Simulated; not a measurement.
**Cu3Au (Pm-3m): phonon-mediated transition temperature**

What Tc do the phonons of Cu3Au (Pm-3m) give, and how does it depend on μ*? The cell shown first is a relaxed one, from steps not shown here.

Calculated with an electronic-structure code; DFT PBE, scalar-relativistic, plane waves, PAW; PAW set soft_1.

## 1. The cell after earlier relaxation steps

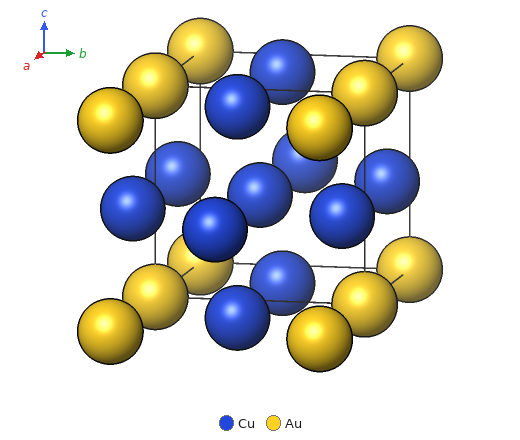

The starting structure, seen slightly off an axis (copper blue, gold yellow). 2×1×1 cells are drawn. Some periodic images of atoms are drawn too.

## 2. Electron–phonon run: q 2×2×2, k 6×6×6, scattering 8×8×8

The run that gives the couplings also evaluates McMillan's and Allen and Dynes's formulas and, where asked, the Eliashberg equations, over a range of μ*.

input.yaml reads:

```yaml
crystal:
  lattice:
    - [3.7827407672, 0.0, 0.0]
    - [0.0, 3.7827407672, 0.0]
    - [0.0, 0.0, 3.7827407672]
  atoms:
    - { symbol: Cu, position: [0.0, 0.5, 0.5] }
    - { symbol: Cu, position: [0.5, 0.0, 0.5] }
    - { symbol: Cu, position: [0.5, 0.5, 0.0] }
    - { symbol: Au, position: [0.0, 0.0, 0.0] }
kpoints:
  mp_grid: { grid: [6, 6, 6] }
hamiltonian:
  xc: pbe
  pseudopotentials: { kind: paw, paw: { folder: soft_1 } }
scf:
  occupations: { method: methfessel_paxton, width: 0.2 }
output:
  eigenvalues: true
phonons:
  method: dfpt
  qmesh: [2, 2, 2]
  temperatures: { t_max: 1000, t_step: 50 }
  qpath:
    path:
      - [[0.0, 0.0, 0.0], [0.0, 0.5, 0.0], [0.5, 0.5, 0.0], [0.0, 0.0, 0.0], [0.5, 0.5, 0.5], [0.0, 0.5, 0.0]]
      - [[0.5, 0.5, 0.5], [0.5, 0.5, 0.0]]
    npoints: 10
  electrical_resistivity:
    mesh: [8, 8, 8]
    temperatures: [20.0, 50.0, 77.0, 100.0, 150.0, 200.0, 300.0, 400.0, 600.0, 800.0]
  superconductivity: { mesh: [8, 8, 8] }
```

Command:

```console
dft run input.yaml --threads 4 --pin off --max-ram 12288MiB --backend cpu --events-out ev --progress --plain --runs-dir out
```

Numbers of over 12 decimals in the logs are rounded to 6 here.

What it wrote:

```text
Engine: dft, x86_64-unknown-linux-gnu
Pseudopotentials: kind: paw
Pseudopotential: Cu, paw, valence charge 19, recommended cutoff 420 eV (normal), soft_1/Cu.paw
Pseudopotential: Au, paw, valence charge 19, recommended cutoff 420 eV (normal), soft_1/Au.paw
Functional definition: PBE
  parameter kappa = 0.804
  parameter beta = 0.066725
  exchange = pbe_x(kappa = kappa, mu = beta*pi^2/3)
  correlation = pbe_c(beta = beta)
Crystal: 4 atoms, lattice volume = 54.128 Å³
Basis set: ecut = 420 eV, 1021 PW (Γ), exchange–correlation on 54×54×54 points (8 copies of the dense FFT grid, shifted against one another)
Bands: 46, of which v1, the nominal top of the filled ones, is band 38 counted from 1 (37 counted from 0)
Symmetry: 48 space group operations
k-points: 20 of 216
Non-local potential: Cu, projectors of the file, l = 0: 3, l = 1: 2, l = 2: 3, l = 3: 1
Non-local potential: Au, projectors of the file, l = 0: 3, l = 1: 2, l = 2: 2, l = 3: 1
PAW form: soft (Blöchl's): semilocal exchange-correlation on the pseudo side does not see the compensation charge
PAW one-centre angular grid: Cu, 590 points (default); XC on 64 Gauss nodes
PAW one-centre angular grid: Au, 590 points (default); XC on 64 Gauss nodes
Initial density: superposition of atomic densities (chi_scale 0.1, normalization cell, long waves kept (reshape's long-wave potential 0.00 eV rms))
Initial wavefunctions: pseudopotential atomic-orbital guess
Functional: x = pbe(κ = 0.804, μ = 0.219515), c = pbe(β = 0.066725)
SCF iter   1: F=—  HF=-33032.535973 eV  |F-HF|=—  |Δ(HF+E_count)|=         —  Δρ=1.87e-1  dr2=3.24e1  ethr=3.10e-3  ⟨swp⟩=5.7  Hψ=2913  notcnv=0
preconditioner: auto → Kerker (q_TF=auto, 2.887 Å⁻¹)  [metal: Δε(μ)=0.051 eV  Ē_g=10.120 eV  σ=0.200 eV  W_gap=0.21  n_scr=26 (ndim 8)  ℏωp=33.5 eV  f_vac=0.000  D(μ)=1.48/eV (n_scr^D=6)]
SCF iter   2: F=—  HF=-33028.907740 eV  |F-HF|=—  |Δ(HF+E_count)|=    3.63e0  S|Δr|=    0.00e0  Δρ=1.02e-1  dr2=1.05e1  ethr=3.10e-3  ⟨swp⟩=2.3  Hψ=1698  notcnv=0  defer=50
preconditioner: auto → Resta (q_TF=auto, 2.887 Å⁻¹)  ε∞=11.9  [insulator: Δε(μ)=0.293 eV  Ē_g=10.130 eV  σ=0.200 eV  W_gap=0.64  n_scr=26 (ndim 8)  ℏωp=33.5 eV  f_vac=0.000  D(μ)=1.14/eV (n_scr^D=6)  ε∞_Penn≈11.9]
SCF iter   3: F=—  HF=-33027.075554 eV  |F-HF|=—  |Δ(HF+E_count)|=    1.83e0  S|Δr|=    0.00e0  Δρ=2.30e-2  dr2=5.80e-1  ethr=3.10e-3  ⟨swp⟩=2.9  Hψ=1627  notcnv=0  defer=45
SCF iter   4: F=—  HF=-33026.933865 eV  |F-HF|=—  |Δ(HF+E_count)|=   1.42e-1  S|Δr|=    0.00e0  Δρ=1.33e-2  dr2=7.87e-2  ethr=7.63e-4  ⟨swp⟩=2.4  Hψ=1523  notcnv=0  defer=48
SCF iter   5: F=—  HF=-33026.921748 eV  |F-HF|=—  |Δ(HF+E_count)|=   1.21e-2  S|Δr|=    0.00e0  Δρ=5.10e-3  dr2=9.57e-3  ethr=1.04e-4  ⟨swp⟩=2.0  Hψ=1261  notcnv=0  defer=48
SCF iter   6: F=—  HF=-33026.917592 eV  |F-HF|=—  |Δ(HF+E_count)|=   4.16e-3  S|Δr|=    0.00e0  Δρ=2.32e-3  dr2=3.02e-3  ethr=1.26e-5  ⟨swp⟩=2.0  Hψ=1321  notcnv=0  defer=48
SCF iter   7: F=—  HF=-33026.916602 eV  |F-HF|=—  |Δ(HF+E_count)|=   9.90e-4  S|Δr|=    0.00e0  Δρ=7.00e-4  dr2=5.18e-4  ethr=3.97e-6  ⟨swp⟩=2.1  Hψ=1205  notcnv=0  defer=48
SCF iter   8: F=—  HF=-33026.916427 eV  |F-HF|=—  |Δ(HF+E_count)|=   1.74e-4  S|Δr|=    0.00e0  Δρ=1.13e-4  dr2=7.36e-6  ethr=6.81e-7  ⟨swp⟩=2.0  Hψ=1184  notcnv=0  defer=48
SCF iter   9: F=—  HF=-33026.916405 eV  |F-HF|=—  |Δ(HF+E_count)|=   2.20e-5  S|Δr|=    0.00e0  Δρ=3.31e-5  dr2=8.29e-7  ethr=9.68e-9  ⟨swp⟩=2.1  Hψ=1265  notcnv=0  defer=48
SCF iter  10: F=—  HF=-33026.916413 eV  |F-HF|=—  |Δ(HF+E_count)|=   8.12e-6  S|Δr|=    0.00e0  Δρ=6.11e-6  dr2=1.64e-8  ethr=1.09e-9  ⟨swp⟩=2.0  Hψ=1298  notcnv=0  defer=48
[...]
SCF 1 converged in 13 iterations: F = -33026.916413 eV  dr2 = 1.07e-12
  greatest PAW one-centre occupation: 1.000 electrons in one spin orbital (limit 2), on the Au atom at site 3 (counted from 0), in its partial waves of l = 0
Initial density: read from a saved state, or passed on in memory by an earlier SCF of this step, an earlier step, the calling program or the single point that the run made first
[...]
eigensolver tolerance schedule: the retry pair's looser diagonalisation over-reported the residual by 149315.51 of it (diagonalisation noise at 2.01 of the residual, at the tolerance the schedule requests for it); recorded, not acted on — ethr = c·dr2/N_el stays at c = 1.0e-1
preconditioner: auto → Kerker (q_TF=auto, 2.887 Å⁻¹)  [metal: Δε(μ)=0.111 eV  Ē_g=10.280 eV  σ=0.200 eV  W_gap=0.40  n_scr=26 (ndim 8)  ℏωp=33.5 eV  f_vac=0.000  D(μ)=1.57/eV (n_scr^D=6)]
[...]
SCF 2 converged in 3 iterations: F = -33026.916413 eV  dr2 = 8.12e-12
phonons: the bands overlap, so this run is a metal and interpolates without the dipole-dipole term. If the crystal is really an insulator or semiconductor, its LO-TO splitting is missing
NSCF: frozen V_eff on 20 k-points
NSCF: frozen V_eff on 64 k-points
DFPT response loops at q = (0, 0, 0) (fractional): preconditioner auto → Kerker (q_TF=auto, 2.887 Å⁻¹) (partly filled bands, converged f_vac=0.000); β = 1.00, the filter's whole step (`scf.mixing.beta` (0.50) is not read by the response loops under this deck's `scf.mixing.preconditioner`; to damp them name `kerker` or `kerker_dos`, under which they read `scf.mixing.beta`, and type it under 1.00, their step now; both keys bind the ground state too); Broyden in place of MSR1
NSCF: frozen V_eff on 128 k-points
DFPT response loops at q = (0, 0, -0.5) (fractional): mixed as the last ones told, above
NSCF: frozen V_eff on 128 k-points
DFPT response loops at q = (0, -0.5, -0.5) (fractional): mixed as the last ones told, above
NSCF: frozen V_eff on 128 k-points
DFPT response loops at q = (-0.5, -0.5, -0.5) (fractional): mixed as the last ones told, above
[...]
SCF iter   4: F=—  HF=-33026.933865 eV  |F-HF|=—  |Δ(HF+E_count)|=   1.42e-1  S|Δr|=    0.00e0  Δρ=1.33e-2  dr2=7.87e-2  ethr=7.63e-4  ⟨swp⟩=2.4  Hψ=1523  notcnv=0  defer=48
SCF iter   5: F=—  HF=-33026.921748 eV  |F-HF|=—  |Δ(HF+E_count)|=   1.21e-2  S|Δr|=    0.00e0  Δρ=5.10e-3  dr2=9.57e-3  ethr=1.04e-4  ⟨swp⟩=2.0  Hψ=1261  notcnv=0  defer=48
SCF iter   6: F=—  HF=-33026.917592 eV  |F-HF|=—  |Δ(HF+E_count)|=   4.16e-3  S|Δr|=    0.00e0  Δρ=2.32e-3  dr2=3.02e-3  ethr=1.26e-5  ⟨swp⟩=2.0  Hψ=1321  notcnv=0  defer=48
SCF iter   7: F=—  HF=-33026.916602 eV  |F-HF|=—  |Δ(HF+E_count)|=   9.90e-4  S|Δr|=    0.00e0  Δρ=7.00e-4  dr2=5.18e-4  ethr=3.97e-6  ⟨swp⟩=2.1  Hψ=1205  notcnv=0  defer=48
[...]
q = [-0.5000, -0.5000, -0.5000] (star 1, 3 solved perturbations in 144 linear systems a pass and spin channel, the states on 64 of 216 k-point pairs; hermiticity 2.94e-8, symmetrization 1.68e-12): 69.58 69.58 69.58 81.46 81.46 135.75 135.75 135.75 174.41 218.43 218.43 218.43
  sum rule: each row above includes the acoustic sum rule's correction from the zone centre's row sums; it moved no ω² by more than (0.32 cm⁻¹)²
  mesh force constants: q→R imaginary residual 1.68e-17; ASR residual 4.596e-5 → 0.000e0 eV/Å²; symmetrization residual 5.329e-15 eV/Å²
  interpolated dispersion: 62 rows × 12 modes
  density of states and harmonic sums: on the 16×16×16 q-mesh, interpolated from the force constants of a 2×2×2 supercell (no non-analytic term)
  largest difference from the sums on the solved wave vectors: F 9.34e-2 eV, S 1.26e-4 and C_V 3.23e-5 eV/K
  zero-point energy: 0.100304 eV/cell   skipped modes (ω ≤ 0): 3   left out of the sums: 6.10e-5 of the cell's modes: C_V's classical limit lies that fraction below 3 k_B per atom; for a crystal, a wire or a layer, F and S can be off by more, and a phonons.interpolated_qmesh denser along its periods is the remedy for the sampling
--- Electrical resistivity: potentials and phonons of a 2×2×2 supercell ---
  scattering by harmonic phonons alone, with no dipole-dipole term; scattering by other electrons, impurities, surfaces and spin disorder is left out, and so is spin–orbit coupling
  the resistivity is that of a variational response, whose dependence on the energy is improved iteratively
  at the Fermi level of each mesh (of a tensor a third of its trace):
           mesh   spin    states/(eV spin)  plasma energy (eV)         λ      λ_tr    ħω_log (meV)
          8×8×8                     0.7333              5.2686    0.1801    0.2029          13.494
          4×4×4                     0.6125              3.6437    0.1675    0.1927          13.756
  resistivity on the deck's mesh, µΩ·cm:
     T (K)       trace/3  mesh converged            xx            yy            zz    lowest order   relaxation time
     20.00     2.5091e-2              no     2.5091e-2     2.5091e-2     2.5091e-2       4.6419e-2         2.7900e-2
     50.00     5.3831e-1              no     5.3831e-1     5.3831e-1     5.3831e-1       6.7432e-1         5.3922e-1
     77.00      1.3605e0              no      1.3605e0      1.3605e0      1.3605e0        1.5356e0          1.3537e0
    100.00      2.1128e0              no      2.1128e0      2.1128e0      2.1128e0        2.2988e0          2.1031e0
    150.00      3.6940e0              no      3.6940e0      3.6940e0      3.6940e0        3.9113e0          3.6830e0
    200.00      5.1869e0              no      5.1869e0      5.1869e0      5.1869e0        5.4538e0          5.1756e0
    300.00      8.0159e0              no      8.0159e0      8.0159e0      8.0159e0        8.4102e0          8.0038e0
    400.00      1.0708e1              no      1.0708e1      1.0708e1      1.0708e1        1.1267e1          1.0700e1
    600.00      1.5755e1              no      1.5755e1      1.5755e1      1.5755e1        1.6795e1          1.5774e1
    800.00      2.0410e1              no      2.0410e1      2.0410e1      2.0410e1        2.2117e1          2.0480e1
  mean free path at 20 K (of a tensor a third of its trace): 8720 nm by what each carries, 5491 by the Fermi surface alone
  mean free path at 50 K (of a tensor a third of its trace): 356 nm by what each carries, 256 by the Fermi surface alone
  mean free path at 77 K (of a tensor a third of its trace): 134 nm by what each carries, 101 by the Fermi surface alone
  mean free path at 100 K (of a tensor a third of its trace): 84.4 nm by what each carries, 65.2 by the Fermi surface alone
  mean free path at 150 K (of a tensor a third of its trace): 47.3 nm by what each carries, 37.3 by the Fermi surface alone
  mean free path at 200 K (of a tensor a third of its trace): 33.5 nm by what each carries, 26.6 by the Fermi surface alone
  mean free path at 300 K (of a tensor a third of its trace): 21.7 nm by what each carries, 17.2 by the Fermi surface alone
  mean free path at 400 K (of a tensor a third of its trace): 16.4 nm by what each carries, 12.9 by the Fermi surface alone
  mean free path at 600 K (of a tensor a third of its trace): 11.5 nm by what each carries, 8.74 by the Fermi surface alone
  mean free path at 800 K (of a tensor a third of its trace): 9.19 nm by what each carries, 6.75 by the Fermi surface alone
  the resistivity times a path that all electrons share, by the Fermi surface of the deck's mesh alone (a third of the trace): 1.378e-15 Ω·m²
  not converged in the mesh (λ; λ_tr; the resistivity at 20 K by 76.96 %; the resistivity at 50 K by 103.78 %; the resistivity at 77 K by 101.69 %; the resistivity at 100 K by 101.19 %; the resistivity at 150 K by 101.41 %; the resistivity at 200 K by 102.17 %; the resistivity at 300 K by 104.25 %; the resistivity at 400 K by 106.64 %; the resistivity at 600 K by 111.90 %; the resistivity at 800 K by 117.40 %): betwe [...]
  vibrations of 8 cells: unjudged by the run; compare a larger repeat
  the changes of the potential over all sites missed a rigid shift's by 0.00 % (the site terms' by 0.01 %)
  at the force constants' own smearing the fine mesh and the k-points of their solves give squared frequencies that differ by 9.6 % of the larger at the most, at (-0.5, -0.5, -0.5)
--- Superconductivity: potentials and phonons of a 2×2×2 supercell ---
           mesh         λ    ħω_log (meV)  μ* declared at (meV)
          8×8×8    0.1801          13.494               15.729
          4×4×4    0.1675          13.756               15.667
  λ by the species' shares of the modes' patterns: Cu 0.1257, Au 0.0544
  with the Fermi level up to 26.9 meV (the hardest mode) off, states and modes as they are: density of states 0.6830 to 0.7738 /eV of one spin and cell, λ 0.1748 to 0.1834
  transition temperature on the deck's mesh (K), isotropic and anisotropic, restricted to the Fermi surface (FSR) and over the full bandwidth (FBW), and the last with the density of states resolved in a narrower window:
        μ*   McMillan   Allen–Dynes      iso. FSR      iso. FBW    aniso. FSR    aniso. FBW  narrow window
      0.08      0.000         0.000    none_found    none_found    none_found    none_found     none_found
      0.10      0.000         0.000    none_found    none_found    none_found    none_found     none_found
      0.12      0.000         0.000    none_found    none_found    none_found    none_found     none_found
      0.13      0.000         0.000    none_found    none_found    none_found    none_found     none_found
      0.14      0.000         0.000    none_found    none_found    none_found    none_found     none_found
      0.16      0.000         0.000    none_found    none_found    none_found    none_found     none_found
      0.20          -             -    none_found    none_found    none_found    none_found     none_found
  none_found: no transition down to 0.1 K
  isotope coefficients −∂ln Tc/∂ln M under μ* = 0.13, the force constants as they are, of the isotropic transitions restricted to the Fermi surface and over the full bandwidth: Cu - and -, Au - and -
  not converged in the mesh (λ): between neighbouring meshes, the two finest first, λ moves by 6.98 % and the anisotropic transition temperature over the full bandwidth at μ* = 0.13 by nothing (neither mesh has one); converged means that the two finest part by at most 2.00 % and 5.00 %
  vibrations of 8 cells: unjudged by the run; compare a larger repeat
  the changes of the potential over all sites missed a rigid shift's by 0.00 % (the site terms' by 0.01 %)
  at the force constants' own smearing the fine mesh and the k-points of their solves give squared frequencies that differ by 9.6 % of the larger at the most, at (-0.5, -0.5, -0.5)
[key lines of the parts left out:]
SCF converged after 13 iterations
Free energy (F): -33026.916413 eV
Fermi energy:    17.179218 eV
```

It took 3.8 min on 4 threads of Intel Xeon Platinum 8488C (Sapphire Rapids), shared host; peak memory 4.4 GiB; 15 min of CPU time.

Reading the cycles: dr2 is the Hartree energy of the density residual (eV), the measure of convergence; HF is the Harris–Foulkes estimate of the energy, which meets the free energy F at convergence.

Numbers from this step:

```yaml
volume_per_atom: 13.53 Å³/atom
metallic_on_mesh: yes
gap_on_the_k_mesh: 0 eV
zero_point_energy: 0.1003 eV/cell
share_of_imaginary_modes_in_the_plain_interpolation_between_solved_wavevectors: 0
highest_frequency_solved_or_plainly_interpolated: 218.4 cm⁻¹
debye_temperature_second_moment: 265 K
resistivity_at_300_k: 8.016 μΩ cm
coupling_constant_lambda: 0.1801
density_of_states_at_the_fermi_level: 0.7333 states/eV a spin and cell
log_mean_phonon_energy_omega_log: 13.49 meV
transport_coupling_constant_lambda_tr: 0.2029, 0.2029, 0.2029 (xx, yy, zz)
drude_plasma_energy: 5.269, 5.269, 5.269 eV (xx, yy, zz)
resistivity_times_mean_free_path: 13.78, 13.78, 13.78 × 10⁻¹⁶ Ω m² (xx, yy, zz)
second_moment_phonon_energy_omega: 15.73 meV
```

An empty cell: under 1 mK by a formula, or no transition down to the floor of the Eliashberg search. Transition temperatures:

| μ* | McMillan Tc (K) | Allen–Dynes Tc (K) |
| --- | --- | --- |
| 0.08 | - | - |
| 0.1 | - | - |
| 0.12 | - | - |
| 0.13 | - | - |
| 0.14 | - | - |
| 0.16 | - | - |
| 0.2 | - | - |

(Part 1 of 2 ends here.)

[Logs are printed without paths, hosts, clocks, repeated set-up lines and the standing remarks that a program may print on its own settings, such as how far it seeks lower states.]

[Hosts, paths, dates, database ids (printed as entryN), source tags and the programs' standing remarks are cut or masked in the printed files.]
